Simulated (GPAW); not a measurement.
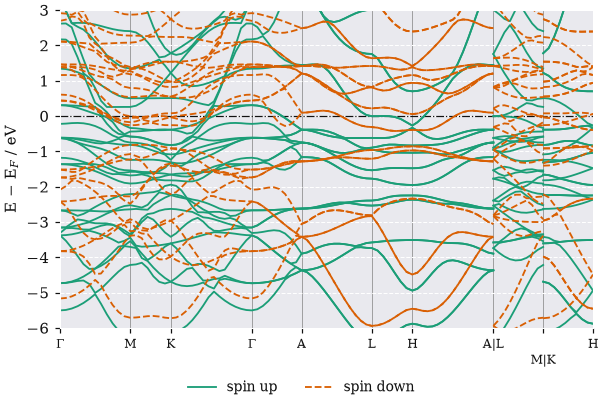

Band structure. Energies are counted from the Fermi level.

### What lattice type does the k path imply?

A hexagonal (primitive) lattice: the path Γ–M–K–Γ–A–L–H–A|L–M|K–H runs through the special points of its Brillouin zone.

Input of the run:

```python
from ase import Atoms
from ase.dft.bandgap import bandgap
from ase.io import write
from ase.units import GPa
from gpaw import GPAW, PW

atoms = Atoms(['Ge', 'Ge', 'Mn', 'Mn', 'Mn', 'Mn'],
              cell=[[4.1868155596, 0.0, 0.0],
                    [-2.0934077798, 3.6258886356, 0.0],
                    [0.0, 0.0, 5.106088]],
              scaled_positions=[[0.3333333333, 0.6666666667, 0.25],
                                [0.6666666667, 0.3333333333, 0.75],
                                [0.3333333333, 0.6666666667, 0.75],
                                [0.6666666667, 0.3333333333, 0.25],
                                [0.0, 0.0, 0.0],
                                [0.0, 0.0, 0.5]],
              pbc=True)
atoms.set_initial_magnetic_moments([0.0, 0.0, 4.0, 4.0, 4.0, 4.0])

calc = GPAW(mode=PW(600),
            xc='LDA',
            kpts={'size': (5, 5, 4), 'gamma': True},
            occupations={'name': 'fermi-dirac', 'width': 0.05},
            nbands=59,
            convergence={'density': 1e-05, 'energy': 1e-05},
            maxiter=150,
            txt='gpaw.txt')
atoms.calc = calc
energy = atoms.get_potential_energy()
forces = atoms.get_forces()
stress = atoms.get_stress()
calc.write('gs.gpw')
write('result.traj', atoms)
print(f'Energy: {energy:.6f} eV')
print('Forces (eV/A):')
print(forces.round(4))
print('Stress (GPa):', (stress / GPa).round(3))
print('Moments:', calc.get_magnetic_moments().round(3))
print('Fermi level:', round(calc.get_fermi_level(), 4), 'eV')
print(f'Gap: {bandgap(calc)[0]:.4f} eV, direct: {bandgap(calc, direct=True)[0]:.4f} eV')

path = atoms.cell.bandpath('GMKGALHA,LM,KH', npoints=100, eps=1e-4)
bs_calc = calc.fixed_density(kpts=path, symmetry='off', nbands=81,
                             convergence={'bands': 'CBM+6.0', 'eigenstates': 1e-6}, txt='bands.txt')
bs = bs_calc.band_structure()
bs.write('bs.json')
print(f'Gap on the path: {bandgap(bs_calc)[0]:.4f} eV')
```

System: Mn$_{2}$Ge, space group P6_3/mmc, 6 atoms in the cell.

Method: LDA, the program's PAW data sets (release 1.2.1) made for this functional, collinear spin, ferromagnetic start, no spin-orbit coupling, 5×5×4 k mesh, 600 eV cutoff, Fermi-Dirac smearing of 0.05 eV (GPAW 26.7.0).

### Does this material conduct, going by its bands?

A metal: bands cross the Fermi level along this path.

The run ends ferromagnetic, with 8.31 μB a cell. The magnetic state is the one that this start led to; another may lie lower. The k mesh is thin for a metal, so its Fermi level is uncertain. The cell is at −16 GPa in this functional. The cell comes from a database of computed structures, and whether it is the stable form of this composition wasn't checked. Bands are joined in order of energy, so crossings between the computed points show as kinks or gaps.

The LDA band structure behind this (6 atoms in its input) took 11 min of wall time on one thread of Arm Neoverse V2. The host was shared with other jobs, which can slow a run.
